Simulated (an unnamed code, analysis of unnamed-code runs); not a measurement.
# TaAlO4 (C2/m), nudged elastic band: V_O hop (2.5 Å) (q = +2)

How high is the barrier when O changes place in TaAlO4 (C2/m)? The case: V_O hop (2.5 Å), charge +2, in a cell of 48 host atoms with 1 O taken out.

Main program and level: unnamed code; plane-wave PAW DFT, LDA; nudged elastic band between two relaxed defect structures at fixed charge in a uniform background.

## (1) The structure

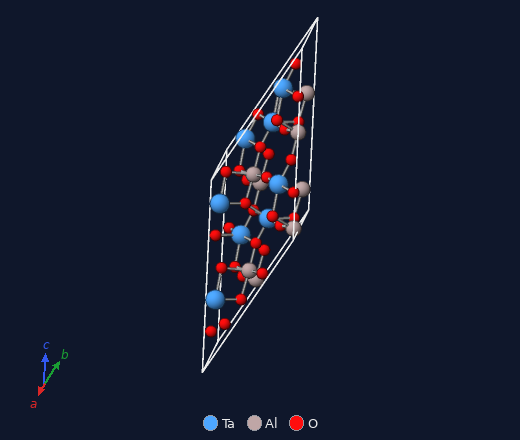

Start, viewed slightly off an axis; tantalum blue, aluminium light grey, oxygen red. Bonds to atoms that aren't drawn are left out.

The cell holds 47 atoms: 8 Ta, 8 Al and 31 O. Its edges and angles: a = 7.420 Å, b = 11.800 Å, c = 12.622 Å, α = 35.2°, β = 95.8°, γ = 78.5°. It derives from TaAlO4 (space group C2/m). Nearest the centre at fractional (0.610, 0.562, 0.640): O20 at 1.24 Å, Al16 at 1.49 Å, Ta3 at 1.63 Å, O44 at 2.37 Å, O26 at 2.38 Å, Al10 at 2.43 Å, O36 at 2.44 Å, O39 at 2.75 Å. The cell carries charge +2.

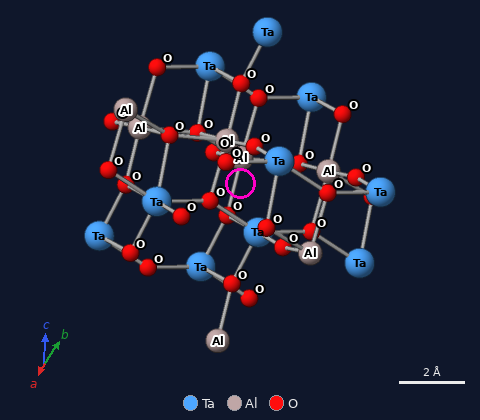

The atoms within 5 Å of the centre. A ring marks the middle of the ideal hop wherever no atom is near it.

The cell's shortest repeat is 7.4 Å.

## (2) Relaxation of the start point, charge +2

The ends come first: from an unrelaxed start the top is counted from too high an energy, and the barrier comes out too low. Small random displacements break the symmetry of the ideal sites, so that the defect can distort if it gains by it. The charge of +2 is set by the electron count, and a uniform background keeps the cell neutral.

Input file qp2.start/input.yaml:

```yaml
crystal:
  lattice:
    - [-1.95138911, 3.74990733, 6.0985647]
    - [10.10038375, 0.0, 6.1005977]
    - [12.05177286, 3.74990733, 0.00203299]
  atoms:
    - { symbol: Ta, position: [0.06302152, 0.16895866, 0.43697848] }
    - { symbol: Ta, position: [0.06302152, 0.16895866, 0.93697848] }
    - { symbol: Ta, position: [0.56302152, 0.66895866, 0.43697848] }
    - { symbol: Ta, position: [0.56302152, 0.66895866, 0.93697848] }
    - { symbol: Ta, position: [0.43697848, 0.33104134, 0.06302152] }
    - { symbol: Ta, position: [0.43697848, 0.33104134, 0.56302152] }
    - { symbol: Ta, position: [0.93697848, 0.83104134, 0.06302152] }
    - { symbol: Ta, position: [0.93697848, 0.83104134, 0.56302152] }
    - { symbol: Al, position: [0.31007227, 0.51089678, 0.18992773] }
    - { symbol: Al, position: [0.31007227, 0.51089678, 0.68992773] }
    - { symbol: Al, position: [0.81007227, 0.01089678, 0.18992773] }
    - { symbol: Al, position: [0.81007227, 0.01089678, 0.68992773] }
    - { symbol: Al, position: [0.18992773, 0.98910322, 0.31007227] }
    - { symbol: Al, position: [0.18992773, 0.98910322, 0.81007227] }
    - { symbol: Al, position: [0.68992773, 0.48910322, 0.31007227] }
    - { symbol: Al, position: [0.68992773, 0.48910322, 0.81007227] }
    - { symbol: O, position: [0.27995597, 0.92200693, 0.22004403] }
    - { symbol: O, position: [0.27995597, 0.92200693, 0.72004403] }
    - { symbol: O, position: [0.77995597, 0.42200693, 0.22004403] }
    - { symbol: O, position: [0.77995597, 0.42200693, 0.72004403] }
    - { symbol: O, position: [0.22004403, 0.57799307, 0.27995597] }
    - { symbol: O, position: [0.22004403, 0.57799307, 0.77995597] }
    - { symbol: O, position: [0.72004403, 0.07799307, 0.27995597] }
    - { symbol: O, position: [0.72004403, 0.07799307, 0.77995597] }
    - { symbol: O, position: [0.40410017, 0.46192015, 0.09589983] }
    - { symbol: O, position: [0.40410017, 0.46192015, 0.59589983] }
    - { symbol: O, position: [0.90410017, 0.96192015, 0.09589983] }
    - { symbol: O, position: [0.90410017, 0.96192015, 0.59589983] }
    - { symbol: O, position: [0.09589983, 0.03807985, 0.40410017] }
    - { symbol: O, position: [0.09589983, 0.03807985, 0.90410017] }
    - { symbol: O, position: [0.59589983, 0.53807985, 0.40410017] }
    - { symbol: O, position: [0.59589983, 0.53807985, 0.90410017] }
    - { symbol: O, position: [0.30752488, 0.16616639, 0.19247512] }
    - { symbol: O, position: [0.30752488, 0.16616639, 0.69247512] }
    - { symbol: O, position: [0.80752488, 0.66616639, 0.19247512] }
    - { symbol: O, position: [0.80752488, 0.66616639, 0.69247512] }
    - { symbol: O, position: [0.19247512, 0.33383361, 0.30752488] }
    - { symbol: O, position: [0.19247512, 0.33383361, 0.80752488] }
    - { symbol: O, position: [0.69247512, 0.83383361, 0.30752488] }
    - { symbol: O, position: [0.69247512, 0.83383361, 0.80752488] }
    - { symbol: O, position: [0.06023121, 0.79760417, 0.43976879] }
    - { symbol: O, position: [0.06023121, 0.79760417, 0.93976879] }
    - { symbol: O, position: [0.56023121, 0.29760417, 0.43976879] }
    - { symbol: O, position: [0.56023121, 0.29760417, 0.93976879] }
    - { symbol: O, position: [0.43976879, 0.70239583, 0.06023121] }
    - { symbol: O, position: [0.93976879, 0.20239583, 0.06023121] }
    - { symbol: O, position: [0.93976879, 0.20239583, 0.56023121] }
total_charge: 2
basis:
  ecutwfc: 420
  xc_grid: 2
hamiltonian:
  xc: lda
kpoints:
  mp_grid: { grid: [1, 1, 1] }
scf:
  occupations: { method: fixed }
  max_iter: 80
output:
  forces: true
relax:
  f_tol: 0.02
  max_steps: 70
  random_displacement: { amplitude: 0.03, seed: 5819 }
```

Started as:

```console
$ dft run input.yaml --threads 4 --pin off --max-ram 7536MiB --backend cpu --events-out ev --progress --plain --runs-dir out
```

Numbers of over 12 decimals in the logs are rounded to 6 here.

Output:

```text
[... repeated set-up lines and file paths are left out, and long positions are rounded to six places ...]
The last accepted step is kept in <dir> (removed where the run ends without a failure and the disk answers)
Engine: dft, aarch64-unknown-linux-gnu
Pseudopotentials: kind: paw
Pseudopotential: Ta, paw, valence charge 13, recommended cutoff 420 eV (normal), Ta.paw
Pseudopotential: Al, paw, valence charge 3, recommended cutoff 420 eV (normal), Al.paw
Pseudopotential: O, paw, valence charge 6, recommended cutoff 420 eV (normal), O.paw
Functional definition: SPW92
  exchange = slater_x
  correlation = pw_c
Crystal: 47 atoms, lattice volume = 551.255 Å³
Basis set: ecut = 420 eV, 10815 PW (Γ), exchange–correlation on 100×160×180 points (8 copies of the dense FFT grid, shifted against one another)
Bands: 203, of which v1, the nominal top of the filled ones, is band 156 counted from 1 (155 counted from 0)
Symmetry: 1 space group operations
k-points: 1
Non-local potential: Ta, projectors of the file, l = 0: 3, l = 1: 2, l = 2: 2, l = 3: 1
Non-local potential: Al, projectors of the file, l = 0: 2, l = 1: 2, l = 2: 1
Non-local potential: O, projectors of the file, l = 0: 2, l = 1: 2, l = 2: 1
PAW form: soft (Blöchl's): semilocal exchange-correlation on the pseudo side does not see the compensation charge
PAW frozen core: Ta, regenerated for the run's functional, and the local potential with it (the file was generated under x = pbe(κ = 0.804, μ = 0.219515), c = pbe(β = 0.066725))
PAW frozen core: Al, regenerated for the run's functional, and the local potential with it (the file was generated under x = pbe(κ = 0.804, μ = 0.219515), c = pbe(β = 0.066725))
PAW frozen core: O, regenerated for the run's functional, and the local potential with it (the file was generated under x = pbe(κ = 0.804, μ = 0.219515), c = pbe(β = 0.066725))
PAW one-centre angular grid: Ta, 590 points (default); XC on 64 Gauss nodes
PAW one-centre angular grid: Al, 110 points (default); XC on 64 Gauss nodes
PAW one-centre angular grid: O, 110 points (default); XC on 64 Gauss nodes
Initial density: superposition of atomic densities (neutral atoms scaled as one to the charged cell's electrons: chi_scale 0, normalization atom), corrected by the library's trained network
Initial wavefunctions: pseudopotential atomic-orbital guess
Functional: x = slater, c = lda
SCF iter   1: F=—  HF=-98855.856444 eV  |F-HF|=—  |Δ(HF+E_count)|=         —  Δρ=1.79e-2  dr2=6.53e0  ethr=1.77e-3  ⟨swp⟩=6.0  Hψ=735  notcnv=0  defer=45
preconditioner: auto → Resta (q_TF=auto, 2.481 Å⁻¹)  ε∞=4.8  [insulator: Δε(μ)=1.977 eV  Ē_g=12.794 eV  n_scr=128 (ndim 8)  ℏωp=24.9 eV  f_vac=0.095  ε∞_Penn≈4.8]
SCF iter   2: F=—  HF=-98854.425711 eV  |F-HF|=—  |Δ(HF+E_count)|=    1.43e0  Δρ=1.03e-2  dr2=1.73e0  ethr=1.77e-3  ⟨swp⟩=3.0  Hψ=217  notcnv=0  defer=43
SCF iter   3: F=—  HF=-98854.014146 eV  |F-HF|=—  |Δ(HF+E_count)|=   4.12e-1  Δρ=1.01e-2  dr2=5.53e-1  ethr=5.54e-4  ⟨swp⟩=3.0  Hψ=272  notcnv=0  defer=42
automatic band count: iteration 3 solves 200 bands in place of 203: the levels show a gap, and the empty bands left out lie too high to hold charge; the band table lists the bands solved (type scf.n_extra_bands for more)
SCF iter   4: F=—  HF=-98853.889985 eV  |F-HF|=—  |Δ(HF+E_count)|=   1.24e-1  Δρ=2.11e-3  dr2=3.39e-2  ethr=1.77e-4  ⟨swp⟩=2.0  Hψ=318  notcnv=0  defer=41
SCF iter   5: F=—  HF=-98853.884825 eV  |F-HF|=—  |Δ(HF+E_count)|=   5.16e-3  Δρ=1.59e-3  dr2=1.66e-2  ethr=1.09e-5  ⟨swp⟩=3.0  Hψ=312  notcnv=0  defer=42
SCF iter   6: F=—  HF=-98853.881746 eV  |F-HF|=—  |Δ(HF+E_count)|=   3.08e-3  Δρ=3.66e-4  dr2=1.02e-3  ethr=5.32e-6  ⟨swp⟩=2.0  Hψ=256  notcnv=0  defer=42
SCF iter   7: F=—  HF=-98853.881721 eV  |F-HF|=—  |Δ(HF+E_count)|=   2.47e-5  Δρ=2.07e-4  dr2=2.66e-4  ethr=3.26e-7  ⟨swp⟩=2.0  Hψ=305  notcnv=0  defer=41
SCF iter   8: F=—  HF=-98853.881696 eV  |F-HF|=—  |Δ(HF+E_count)|=   2.50e-5  Δρ=8.93e-5  dr2=5.64e-5  ethr=8.53e-8  ⟨swp⟩=2.0  Hψ=283  notcnv=0  defer=41
SCF iter   9: F=—  HF=-98853.881696 eV  |F-HF|=—  |Δ(HF+E_count)|=   7.91e-8  Δρ=4.09e-5  dr2=1.86e-5  ethr=1.81e-8  ⟨swp⟩=2.0  Hψ=259  notcnv=0  defer=41
SCF iter  10: F=-98853.881693 eV  HF=-98853.881694 eV  |F-HF|=7.64e-7  |Δ(HF+E_count)|=   1.71e-6  Δρ=1.69e-5  dr2=2.11e-6  ethr=3.21e-9  ⟨swp⟩=4.0  Hψ=595  notcnv=0
SCF 1 converged in 10 iterations: F = -98853.881693 eV  dr2 = 2.11e-6
  greatest PAW one-centre occupation: 1.000 electrons in one spin orbital (limit 2), on the Ta atom at site 2 (counted from 0), in its partial waves of l = 0
relax step   1: F+E_penalty+E_count = -98853.88169336 eV  Δ(F+E_penalty+E_count) = +0.000e0 eV  max|allowed force component| = 5.102e0 eV/Å  Δτ_max = 0.0000 Å  (10 SCF iters, dr2 threshold 1.00e-5 eV, accepted)
[... the SCF cycles and remarks between the steps are left out from here to the last step ...]
relax step   2: F+E_penalty+E_count = -98856.55478141 eV  Δ(F+E_penalty+E_count) = -2.673e0 eV  max|allowed force component| = 2.067e0 eV/Å  Δτ_max = 0.1834 Å  (7 SCF iters, dr2 threshold 1.00e-4 eV, accepted)
relax step   3: F+E_penalty+E_count = -98856.71083930 eV  Δ(F+E_penalty+E_count) = -1.561e-1 eV  max|allowed force component| = 2.255e0 eV/Å  Δτ_max = 0.2000 Å  (8 SCF iters, dr2 threshold 1.00e-4 eV, accepted)
relax step   4: F+E_penalty+E_count = -98857.11835375 eV  Δ(F+E_penalty+E_count) = -4.075e-1 eV  max|allowed force component| = 6.234e-1 eV/Å  Δτ_max = 0.2000 Å  (7 SCF iters, dr2 threshold 1.00e-4 eV, accepted)
relax step   5: F+E_penalty+E_count = -98857.23559136 eV  Δ(F+E_penalty+E_count) = -1.172e-1 eV  max|allowed force component| = 4.016e-1 eV/Å  Δτ_max = 0.2000 Å  (7 SCF iters, dr2 threshold 2.97e-5 eV, accepted)
relax step   6: F+E_penalty+E_count = -98857.28375551 eV  Δ(F+E_penalty+E_count) = -4.816e-2 eV  max|allowed force component| = 1.475e-1 eV/Å  Δτ_max = 0.0704 Å  (6 SCF iters, dr2 threshold 1.23e-5 eV, accepted)
relax step   7: F+E_penalty+E_count = -98857.28764186 eV  Δ(F+E_penalty+E_count) = -3.886e-3 eV  max|allowed force component| = 3.370e-2 eV/Å  Δτ_max = 0.0203 Å  (6 SCF iters, dr2 threshold 2.94e-6 eV, accepted)
SCF iter   1: F=—  HF=-98857.288218 eV  |F-HF|=—  |Δ(HF+E_count)|=         —  Δρ=4.14e-4  dr2=5.70e-4  ethr=1.44e-6  ⟨swp⟩=3.0  Hψ=366  notcnv=0  defer=42
automatic band count: iteration 1 solves 200 bands in place of 203: the levels show a gap, and the empty bands left out lie too high to hold charge; the band table lists the bands solved (type scf.n_extra_bands for more)
SCF iter   2: F=—  HF=-98857.288083 eV  |F-HF|=—  |Δ(HF+E_count)|=   1.35e-4  Δρ=2.09e-4  dr2=1.51e-4  ethr=1.83e-7  ⟨swp⟩=3.0  Hψ=354  notcnv=0  defer=41
SCF iter   3: F=—  HF=-98857.288052 eV  |F-HF|=—  |Δ(HF+E_count)|=   3.12e-5  Δρ=1.08e-4  dr2=5.64e-5  ethr=4.84e-8  ⟨swp⟩=2.0  Hψ=308  notcnv=0  defer=40
SCF iter   4: F=—  HF=-98857.288019 eV  |F-HF|=—  |Δ(HF+E_count)|=   3.31e-5  Δρ=1.93e-5  dr2=2.17e-6  ethr=1.81e-8  ⟨swp⟩=2.0  Hψ=264  notcnv=0  defer=40
SCF iter   5: F=—  HF=-98857.288018 eV  |F-HF|=—  |Δ(HF+E_count)|=   3.62e-7  Δρ=9.74e-6  dr2=4.88e-7  ethr=6.96e-10  ⟨swp⟩=2.0  Hψ=308  notcnv=0  defer=40
SCF iter   6: F=-98857.288018 eV  HF=-98857.288018 eV  |F-HF|=2.47e-8  |Δ(HF+E_count)|=   8.57e-8  Δρ=3.21e-6  dr2=6.00e-8  ethr=3.21e-11  ⟨swp⟩=3.0  Hψ=759  notcnv=0
SCF 8 converged in 6 iterations: F = -98857.288018 eV  dr2 = 6.00e-8
relax step   8: F+E_penalty+E_count = -98857.28801830 eV  Δ(F+E_penalty+E_count) = -3.764e-4 eV  max|allowed force component| = 5.176e-3 eV/Å  Δτ_max = 0.0052 Å  (6 SCF iters, accepted)
SCF converged after 6 iterations
Free energy (F): -98857.288018 eV
Harris-Foulkes:  -98857.288018 eV  (|F-HF|=2.47e-8)
Internal energy: -98857.288018 eV  (E = F + TS)
E sigma→0 (E₀):  -98857.288018 eV
Fermi energy:    6.574281 eV
--- Per-component energies (eV) ---
  E_band       = -2166.981803
  E_kinetic    = 8539.504607
  E_local      = -21803.327400  (includes V_loc(G=0)·N_el)
  E_nonlocal   = 1794.212461
  E_hartree    = 8088.828555
  E_xc         = -4282.975437
  E_vxc        = -4739.104726  (∫ρ·V_xc dr)
  E_paw        = -73314.657691  (= ΣΔE_a)
  E_vpaw       = -2136.002204  (= ΣTr[D̂ρ^β])
  E_aug_tail   = 0.079688  (compensation charges beyond the density's cutoff)
  E_ewald      = -17884.474322
  E_core_change = 5.521521  (= ΣΔE_core)
  E_smearing   = -0.000000  (= −TS)
  E_closure    = 0.000000  (closes the sum)
  E_deformation_potential = 32.672188  (in the stress; not in F)
  Σ components = -98857.288018   (vs F -98857.288018, Δ=0.00e0)
--- Forces (eV/Å), atoms counted from 1 ---
  atom   1  Ta    -0.00173456     0.00190629    -0.00169406
  atom   2  Ta     0.00449914     0.00012695     0.00217925
  atom   3  Ta     0.00226602    -0.00030699    -0.00516846
  [... 6 atoms left out ...]
  atom  10  Al     0.00197824     0.00212106     0.00063608
  [... 5 atoms left out ...]
  atom  16  Al     0.00059456     0.00175402    -0.00229695
  atom  17  O     -0.00048720     0.00199300    -0.00018699
  [... 2 atoms left out ...]
  atom  20  O      0.00088828    -0.00246034    -0.00052598
  [... 5 atoms left out ...]
  atom  26  O      0.00031630     0.00031685    -0.00123750
  [... 9 atoms left out ...]
  atom  36  O     -0.00021246    -0.00077627    -0.00141526
  [... 2 atoms left out ...]
  atom  39  O     -0.00093547     0.00034299     0.00330372
  [... 4 atoms left out ...]
  atom  44  O      0.00200324    -0.00079634    -0.00019584
  [... 1 atom left out ...]
  atom  46  O     -0.00250906    -0.00013046     0.00341275
  [... 1 atom left out ...]
  max |Σ_I F_I| component: 4.19e-5 eV/Å
--- Relaxed structure (8 steps of the walk, 8 accepted, 0 SCFs on fresh bases) ---
  F+E_penalty+E_count = -98857.28801830 eV   max|allowed force component| = 5.176e-3 eV/Å
  atoms:
    - { symbol: Ta, position: [0.064708, 0.169777, 0.437775] }
    - { symbol: Ta, position: [0.057733, 0.159163, 0.942481] }
    - { symbol: Ta, position: [0.570609, 0.665245, 0.429562] }
    [... 6 atoms left out ...]
    - { symbol: Al, position: [0.297708, 0.490652, 0.702402] }
    [... 5 atoms left out ...]
    - { symbol: Al, position: [0.714838, 0.473351, 0.833497] }
    - { symbol: O, position: [0.288145, 0.919814, 0.227036] }
    [... 2 atoms left out ...]
    - { symbol: O, position: [0.773180, 0.434776, 0.712025] }
    [... 5 atoms left out ...]
    - { symbol: O, position: [0.410331, 0.477244, 0.589800] }
    [... 9 atoms left out ...]
    - { symbol: O, position: [0.783587, 0.687384, 0.670604] }
    [... 2 atoms left out ...]
    - { symbol: O, position: [0.697019, 0.834682, 0.303101] }
    [... 4 atoms left out ...]
    - { symbol: O, position: [0.551548, 0.330932, 0.909757] }
    [... 1 atom left out ...]
    - { symbol: O, position: [0.938325, 0.202803, 0.061832] }
    [... 1 atom left out ...]
```

It took 18 s on 4 threads of Arm Neoverse V2, shared host; peak memory 0.67 GiB; 66 s of CPU time.

Step by step:

```
step  energy less that of the first step (eV)  largest force component (eV/Å)
   1                                   0.0000                          5.1019
   2                                  -2.6731                          2.0670
   3                                  -2.8291                          2.2547
   4                                  -3.2367                          0.6234
   5                                  -3.3539                          0.4016
   6                                  -3.4021                          0.1475
   7                                  -3.4059                          0.0337
   8                                  -3.4063                          0.0052
```

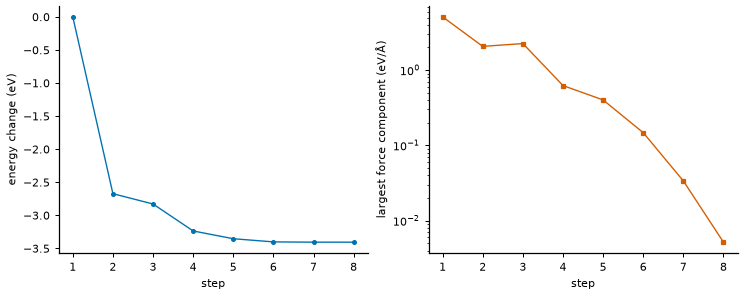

Energy and largest force along the relaxation.

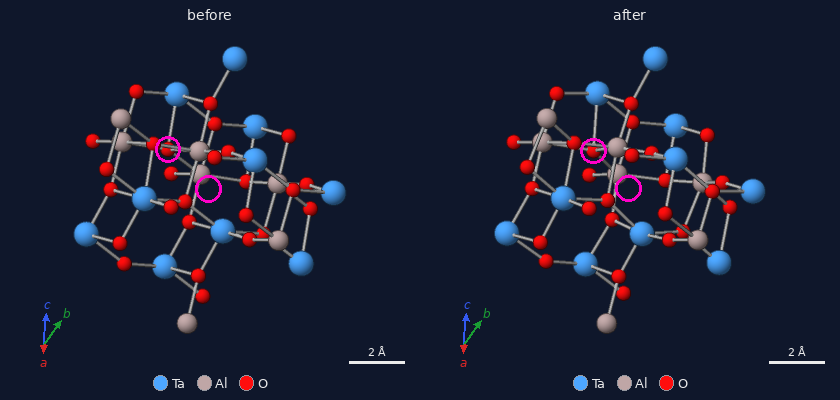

Before and after: the atoms that start within 5 Å of the centre. O44, which moves most, is ringed if it is among them. A ring with no atom in it marks the middle of the ideal hop.

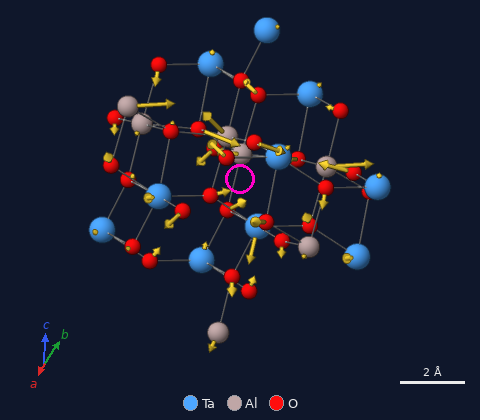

Displacements in the relaxation from the typed sites near the centre, exaggerated, the mean shift taken out; the longest in the cell stands for 0.21 Å. A ring marks the middle of the ideal hop wherever no atom is near it.

The atoms that moved most (Å, from the sites as typed, ahead of the random displacement, the mean shift of all atoms taken out):

```
atom      dx      dy      dz  length
 O44  -0.011  -0.146   0.151   0.210
 O41  -0.011   0.146   0.151   0.210
 O22   0.040   0.000  -0.203   0.206
Al13   0.072  -0.181   0.056   0.202
Al16   0.072   0.181   0.056   0.202
Al10  -0.033   0.000  -0.198   0.201
 O36  -0.005  -0.172  -0.016   0.173
 O33  -0.005   0.172  -0.016   0.173
```

Neighbours of O20 at the end:

```
atom  distance (Å)
 Ta3         1.950
Al16         1.985
 Ta2         2.012
 O46         2.510
 O36         2.592
 O44         2.659
 O26         2.691
 O38         2.779
 O39         2.785
```

Read from the output:

```yaml
free_energy: -98857.2880 eV
largest_move_from_the_ideal_geometry_of_this_structure_a_common_shift_of_the_far_atoms_taken_out: 0.2196 Å
```

The relaxation gained 3.406 eV and ended with a largest force component of 0.0052 eV/Å.

[end of part 1 of 4]

[Logs are printed without paths, hosts, clocks, repeated set-up lines and the standing remarks that a program may print on its own settings, such as how far it seeks lower states.]

[Hosts, paths, dates, database ids (printed as entryN), source tags and the programs' standing remarks are cut or masked in the printed files.]
